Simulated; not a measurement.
# Which axis? Three views of VBr₃

VBr₃, hexagonal, space group P6₃/mmc (No. 194), a = 10.545 Å and c = 3.373 Å. Cell and atoms were relaxed with PBE.

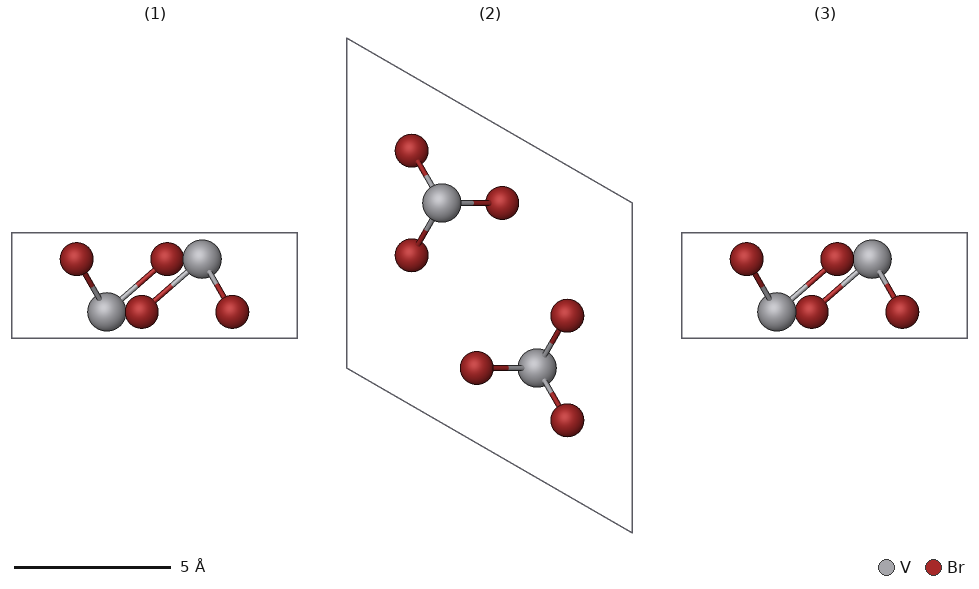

**Which panel looks down c?** Panel (2). Down c the outline of a hexagonal cell is a rhombus with angles of 60° and 120°, 10.55 Å on a side. The other two show rectangles of 9.13 by 3.37 Å, since a and b make an angle of 120° and so one of them is seen foreshortened.

Whether VBr₃ takes this structure at room conditions isn't tested here.

Run time: 5.3 min on 1 thread of Intel Xeon Platinum 8175M at 2.50GHz (Skylake/Cascade Lake), shared host (cell relaxation, PBE, spin-polarised, VBr3, 8 atoms, k-mesh 5×5×11, cutoff 420 eV).
